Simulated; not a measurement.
# Li9S3N (Pm-3m): Li_i (8-fold void), q = −1, part 2 of 2

Wanted: the geometry of Li_i (8-fold void) at charge −1 in Li9S3N (Pm-3m), and the states that it brings. We take a cell of 104 host atoms with 1 Li put in.

Plane-wave PAW DFT, PBEsol; relaxation and single points of a defect supercell at fixed charge in a uniform background.

So far: Starting point; Geometry, PBEsol.

**3. Levels and charges at this geometry**

Level of this step: plane-wave PAW DFT, PBEsol; single point of a charged defect supercell on the structure relaxed with PBEsol.

Defect states can disperse in a cell of this size, so the energy is taken again at a 2×2×2 shifted mesh, on the relaxed structure. This run also reports how far each state near the gap is spread, and the spin density at the nuclei.

The sampling is now a 2×2×2 shifted mesh.

Input file qm1_M2.point/input.yaml:

```yaml
crystal:
  checkpoint: "../qm1_M2.relax.run"
  host: checkpoint
total_charge: -1
basis:
  ecutwfc: 420
  xc_grid: 2
hamiltonian:
  xc: pbesol
kpoints:
  mp_grid: { grid: [2, 2, 2], shift: [0.5, 0.5, 0.5] }
magnetization:
  spin_polarized: true
  initial_magnetization: 2
  spin_locking: { lock_magnetization: hard }
scf:
  occupations: { method: fermi_dirac, width: 0.01 }
  max_iter: 60
output:
  forces: true
  eigenvalues: true
  charged_corrections:
    epsilon: 4.54
    static_epsilon: 11.18
    defect_position: [0.0, 0.0, 0.25]
  eigenstates: { localisation: true }
  populations: true
  efg: {}
  band_densities: [{ bands: [v1, v1] }, { bands: [c1, c1] }]
  write_density: true
  write_potential: true
  volumetric_format: npy
  elf: true
checkpoint:
  read: "../qm1_M2.relax.run"
  write: "../qm1_M2.point.run"
  compress: false
  write_wavefunctions: false
  write_every: 100000
```

On the command line:

```
$ dft run input.yaml --threads 4 --pin off --max-ram 7536MiB --backend cpu --events-out ev --progress --plain --runs-dir out
```

Numbers of over 12 decimals in the logs are rounded to 6 here.

The log of the run:

```text
[...]
crystal.checkpoint: the structure is that of <dir>, a `relax` run, at its step 4: its result, under pbesol at a charge of -1 e; 105 atoms read, 0 with a starting moment; crystal.structure_sha256 for this input is
[...]
Crystal: 105 atoms, lattice volume = 1298.402 Å³
Basis set: ecut = 420 eV, 25413 PW (Γ), exchange–correlation on 150×150×150 points (8 copies of the dense FFT grid, shifted against one another)
Bands: 308, of which v1, the nominal top of the filled ones, is band 202 counted from 1 (201 counted from 0)
Symmetry: 1 space group operations
[...]
k-points: 4 of 8 (time reversal used)
[...]
Starting moments: Σ|m| = 2 μB on 105 of 105 sites; this step starts from the density that it was given
[...]
SCF iter   7: F=-39186.843019 eV  HF=-39186.843019 eV  |F-HF|=8.88e-10  |Δ(HF+E_count)|=   1.06e-8  Δρ=1.61e-7 (↑1.40e-7 ↓1.61e-7)  dr2=3.71e-10  dr2_m=1.73e-10  M=2.000 μB ∫|m|=2.284 μB  ethr=1.00e-12  ⟨swp⟩=6.0  Hψ=8493  notcnv=0
SCF 1 converged in 7 iterations: F = -39186.843019 eV  dr2 = 3.71e-10
[...]
SCF converged after 7 iterations
Stability checked in part: among states of this total moment the steps that led to this state did not find it unstable. No probe was made; neither looks for a lower state of another moment (fixed_total_moment; see scf.lower_state_search)
Magnetization: 2.0000 μB (203.0000 up, 201.0000 down)
Absolute magnetization: 2.2838 μB (∫|ρ↑−ρ↓|, with the PAW one-centre terms)
[...]
Per-site moments (μB) at R_I (Å): [(0.0039595, 0.839576), (0.00440791, 0.838013), (0.00356995, 0.841649), [... 102 left out ...]
Free energy (F): -39186.843019 eV
[...]
Internal energy: -39186.843019 eV  (E = F + TS)
E sigma→0 (E₀):  -39186.843019 eV
Fermi energy:    6.604889 (↑ 6.755367, ↓ 5.166474) eV
[...]
--- Forces (eV/Å), atoms counted from 1 ---
  atom   1  Li    -0.00880030     0.00690156     0.00437916
  atom   2  Li    -0.01986493    -0.02714820    -0.00806554
  [... 6 atoms left out ...]
  atom   9  Li    -0.00254988     0.00036607     0.01336710
  [... 1 atom left out ...]
  atom  11  S      0.00195363     0.01297967     0.00022277
  [... 18 atoms left out ...]
  atom  30  Li    -0.00368101     0.00269887    -0.00289038
  [... 3 atoms left out ...]
  atom  34  Li    -0.01549252     0.01414650     0.00740801
  [... 18 atoms left out ...]
  atom  53  Li     0.01015418    -0.00904270     0.00526458
  [... 3 atoms left out ...]
  atom  57  Li     0.00867542    -0.00559630    -0.00603555
  [... 23 atoms left out ...]
  atom  81  Li     0.01917635     0.02443111     0.02034531
  [... 2 atoms left out ...]
  atom  84  Li     0.00338831     0.00089176    -0.00827692
  [... 20 atoms left out ...]
  atom 105  Li     0.00400630     0.00191114    -0.00632453
  max |Σ_I F_I| component: 3.41e-6 eV/Å
--- PAW observables at the nuclei: V_zz in 10²¹ V/m², potentials from the cell's mean, atoms counted from 1 ---
  [... 2 lines on atoms farther from the defect left out ...]
  atom   2  Li V_zz =    -0.270166   η = 0.2177   by run symmetry: allowed
            electrostatic potential = -166.093480 V   contact ρ = 93.144110 e/Å³   contact ρ_s (e/Å³): all electrons +0.000547, valence +0.000875
  [... 12 lines on atoms farther from the defect left out ...]
  atom   9  Li V_zz =    -0.275253   η = 0.2347   by run symmetry: allowed
[...]
atom  11  S  V_zz =    -1.269602   η = 0.5728   by run symmetry: allowed
[...]
atom  30  Li V_zz =    -0.276241   η = 0.2218   by run symmetry: allowed
[...]
atom  34  Li V_zz =    -0.273397   η = 0.2256   by run symmetry: allowed
[...]
atom  53  Li V_zz =    -0.275502   η = 0.2306   by run symmetry: allowed
[...]
atom  57  Li V_zz =    -0.273554   η = 0.2191   by run symmetry: allowed
[...]
atom  81  Li V_zz =    -0.270102   η = 0.2279   by run symmetry: allowed
[...]
atom  84  Li V_zz =    -0.275455   η = 0.2257   by run symmetry: allowed
[...]
atom 105  Li V_zz =    -0.002555   η = 0.4695   by run symmetry: allowed
[...]
--- Charged-cell corrections in eV (Makov–Payne, q = -1.000 e, ε = 4.540 of the electrons, 11.180 with the ions) ---
[...]
E_corr1          = +0.412447  (monopole, q²α_M/2εL)
  F Makov-Payne    = n/a  (the rows are of the electrons' constant alone; dft place-levels tells what screens the charge)
[...]
--- Band table (eV; the first three rows and the last of 8) ---
[...]
[... further k-points left out ...]
--- Löwdin populations: 105 sites ---
  site symbol       q [e]    m [muB]
     0     Li      2.3650     0.0080
     1     Li      2.3725     0.0117
  [... 6 atoms left out ...]
     8     Li      2.3725     0.0119
  [... 1 atom left out ...]
    10      S      7.0722    -0.0020
  [... 18 atoms left out ...]
    29     Li      2.3724     0.0119
  [... 3 atoms left out ...]
    33     Li      2.3727     0.0120
  [... 18 atoms left out ...]
    52     Li      2.3726     0.0121
  [... 3 atoms left out ...]
    56     Li      2.3724     0.0118
  [... 23 atoms left out ...]
    80     Li      2.3727     0.0119
  [... 2 atoms left out ...]
    83     Li      2.3723     0.0118
  [... 20 atoms left out ...]
   104     Li      2.4473     0.0752
  spilling = 0.019474 (of n_electrons = 404.000000)
--- Band densities, each state counted as filled ---
  window                                       electrons  max residual (eV)  cut levels
  bands: [v1, v1]                    1.000000 + 1.000000             6.0e-5           0
  bands: [c1, c1]                    1.000000 + 1.000000             5.8e-5           0
```

Run time: 7.4 min. Hardware: 4 threads of Arm Neoverse V1, shared host; peak memory 5.1 GiB; 29 min of CPU time.

In the SCF lines HF is the Harris–Foulkes energy and dr2 the Hartree energy of the density residual, in eV; the loop may stop once dr2 is under the threshold and the program's other checks hold. Hψ counts applications of the Hamiltonian.

Under PBEsol at a 2×2×2 shifted mesh the largest force component on this structure is 0.03 eV/Å.

States next to the filling edge at the first k-point, on the run's own zero (eigenstates.tsv). The participation number counts the atoms that a state is spread over, of 105; bands count from 0.

```csv
spin,band,energy (eV),occupation,participation,largest share on,share
down,195,3.494,1.00,16.4,N39,0.12
down,196,3.504,1.00,18.8,N91,0.13
down,197,3.551,1.00,15.9,N104,0.14
down,198,3.558,1.00,12.4,N104,0.18
down,199,3.623,1.00,22.1,N78,0.09
down,200,3.625,1.00,21.3,N104,0.11
down,201,6.702,0.00,90.0,Li53,0.02
down,202,6.723,0.00,89.0,Li105,0.02
down,203,7.070,0.00,50.5,Li33,0.05
down,204,7.516,0.00,87.1,Li97,0.02
down,205,7.561,0.00,99.4,Li2,0.01
up,197,3.547,1.00,16.3,N104,0.13
up,198,3.554,1.00,12.7,N104,0.18
up,199,3.619,1.00,22.5,N78,0.09
up,200,3.621,1.00,21.8,N104,0.11
up,201,6.495,1.00,89.6,Li53,0.02
up,202,6.504,1.00,88.4,Li105,0.02
up,203,7.003,0.00,60.9,Li33,0.04
up,204,7.322,0.00,83.1,Li97,0.02
up,205,7.382,0.00,97.6,N39,0.01
up,206,7.422,0.00,96.7,Li55,0.02
up,207,7.667,0.00,59.7,Li59,0.04
```

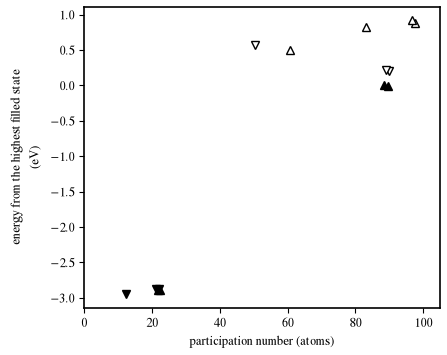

States next to the filling edge at the first k-point: energy against spread. Filled marks are occupied, open marks empty; triangles up and down are the spins.

Under PBEsol at the first k-point of a 2×2×2 shifted mesh, the highest filled state is spin up, spread over 88 of 105 atoms, and the lowest empty one, 0.20 eV above it, is spin down, spread over 90 of 105 atoms.

Löwdin populations of the atoms near the centre, and their excess over far atoms of the same element, which can also hold differences between inequivalent host sites (the log counts sites from 0):

```csv
atom,distance from the centre (Å),electrons,excess
Li105,0.01,2.447,0.083
Li9,2.43,2.372,0.008
Li30,2.44,2.372,0.008
Li2,2.44,2.372,0.008
Li53,2.44,2.373,0.008
Li57,2.44,2.372,0.008
Li34,2.44,2.373,0.008
Li84,2.44,2.372,0.008
```

The atoms' spheres hold 0.23 of the 2 μB, none over 0.02 μB.

Isotropic hyperfine couplings from the contact spin densities (Fermi contact term with core polarisation, no dipolar part), the largest:

```csv
atom,isotope,distance from the centre (Å),contact spin density (e/Å³),A (MHz)
Li105,7Li,0.01,0.0991,12.8
S37,33S,2.63,0.486,12.4
S11,33S,2.62,0.486,12.4
S12,33S,2.63,0.486,12.4
S64,33S,2.63,0.486,12.4
S24,33S,6.10,0.455,11.6
S77,33S,6.10,0.455,11.6
S50,33S,6.10,0.455,11.6
S25,33S,6.10,0.455,11.6
S103,33S,8.18,0.396,10.1
```

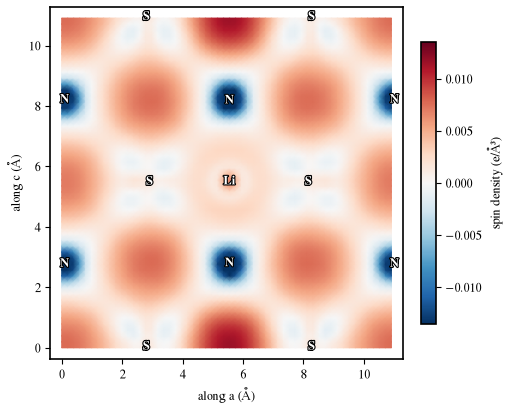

Spin density in the ac plane at fractional y = 0.000, through the centre, with atoms of S and N and Li within 0.45 Å of it.

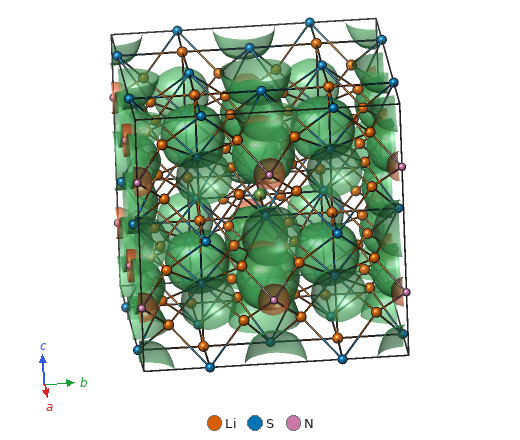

Surfaces of spin density = ±0.0035 e/Å³, which hold about 50 % of the integral of its size. The two colours are the two signs.

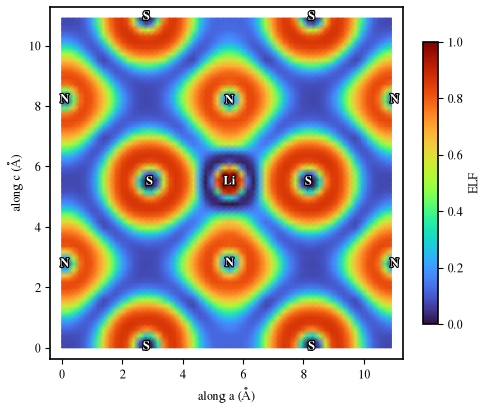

ELF in the ac plane at fractional y = 0.000, through the centre, with atoms of S and N and Li within 0.45 Å of it. It is the smooth field of the valence electrons, not physical close to the nuclei.

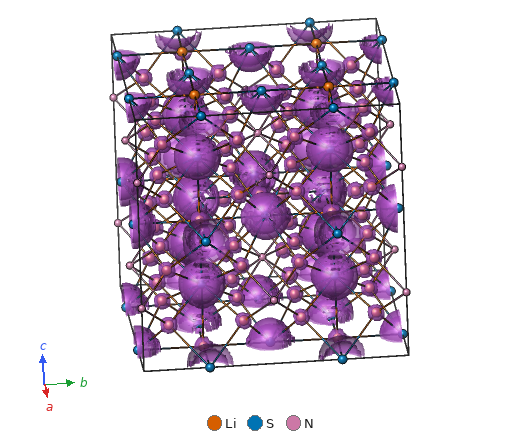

Surface of ELF = 0.85.

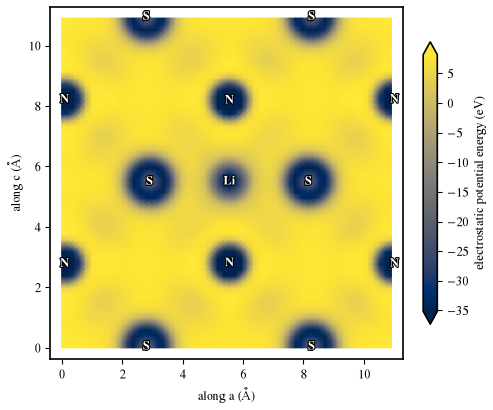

Electrostatic potential energy in the ac plane at fractional y = 0.000, through the centre, with atoms of S and N and Li within 0.45 Å of it. With pseudopotentials it is smooth inside the atoms' cores, unlike the true potential.

From the caveats of place-levels on the PBEsol run of this state at a 2×2×2 shifted mesh, each cut to its opening words:

- charge −1 (2 μB): it parts from the run at its places by a charge that spreads by about 4.6 Å along one vector (1.9 Å or more is wide), by its potential at epsilon 4.54, taken [...]
- charge −1 (2 μB): a band-filling correction moves a carrier to the host's band edge, which changes its energy by -0.691 eV
- charge −1 (2 μB): its displacements don't fall off away from the defect: farther atoms stand 0.022 Å off the host's places

**4. What came out**

* charge: −1
* total moment: 2.00 μB, locked in the input
* energy gained in the first finished relaxation of this state as set up: 1.28 eV, from the start as set up
* largest displacement from the places given at the start: 0.17 Å
* neighbours of Li105: Li 2.43, Li 2.43, Li 2.43, Li 2.43, Li 2.44, Li 2.44, Li 2.44, Li 2.45 Å
* highest filled state at the first k-point: spin up, spread over 88 of 105 atoms
* lowest empty state at the first k-point: 0.20 eV above it, spin down, spread over 90 of 105 atoms

**Reading.** At charge −1 the cell relaxes by 1.28 eV from its start (a figure that depends in part on that start) in its first finished relaxation; after the last one (PBEsol) atoms stand up to 0.17 Å from the places given at the start; at the first k-point the highest filled state is spread over 88 of 105 atoms and the lowest empty one lies 0.20 eV above it. place-levels (PBEsol) holds charge −1 at 2 μB (lowest) and 0 μB (0.06 eV over the lowest), and puts (0/−1) at 2.45 eV (with band filling) above the valence top, with a gap of 2.37 eV. The energy fell by 1.278 eV from the randomly displaced start; against the sites as typed, Li53 ends farthest off, by 0.17 Å, once the mean shift is taken out. Against a neutral run at the same places, place-levels reads the difference in charge as wide (4.58 Å where it is widest against the cell, wide from 1.89 Å); the carrier so read can be that of either run. Under PBEsol at a 2×2×2 shifted mesh, the place-levels run that reads this state adds a band-filling term of -0.69 eV, which it does where it finds carriers beyond a band edge of the host. Under PBEsol the spin or a carrier reads as spread out; as far as it is, those hyperfine couplings shrink as the cell grows and aren't those of a centre alone. What this leaves open: PBEsol makes the gap too small and tends to spread out bound carriers.

[Logs are printed without paths, hosts, clocks, repeated set-up lines and the standing remarks that a program may print on its own settings, such as how far it seeks lower states.]

[Hosts, paths, dates, database ids (printed as entryN), source tags and the programs' standing remarks are cut or masked in the printed files.]

[A defect's name tells the site on which it was built; relaxed atoms can leave that site.]

[For some hosts the program warned that the k-mesh of the response run may be too coarse for force constants and the static dielectric constant; such warnings are not shown here.]
